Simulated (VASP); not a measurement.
# Where the states of Li lie

Lithium (Li) in the cubic space group Im3̄m; a = 3.419 Å. Calculated in VASP with the PBEsol functional (13 × 13 × 13 k-points). The cell was relaxed with PBEsol. Zero is the Fermi level.

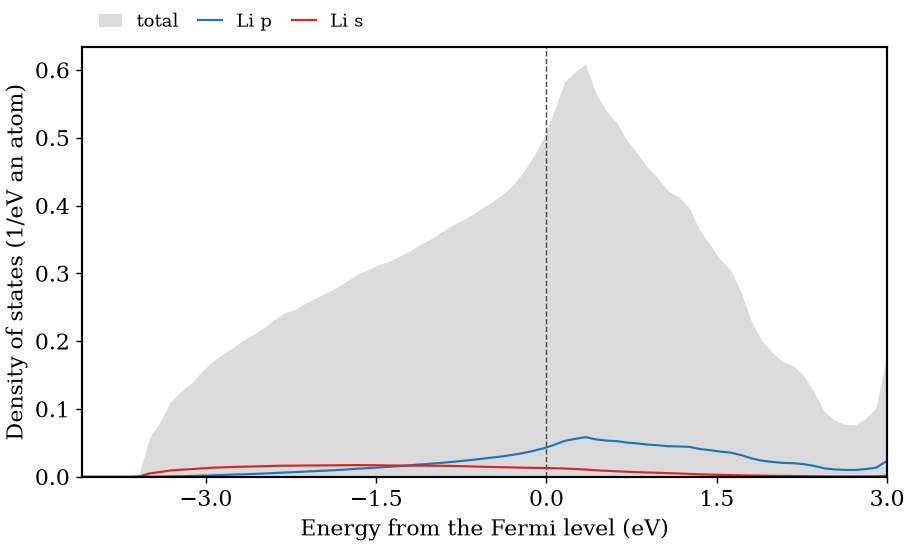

The density of states at the Fermi level is 0.51 per eV and atom. The filled states reach without a break from zero down to about −3.6 eV and hold 1 electron an atom. The run's other 2 electrons an atom lie deeper. What lies between the atoms' spheres is in the total alone.

Run time: 5.8 s on 2 MPI ranks of AMD EPYC 9R45 (Zen 5), shared host (VASP, SCF and DOS, PBEsol, Li, 1 atom, k-mesh 13×13×13, cutoff 650 eV).
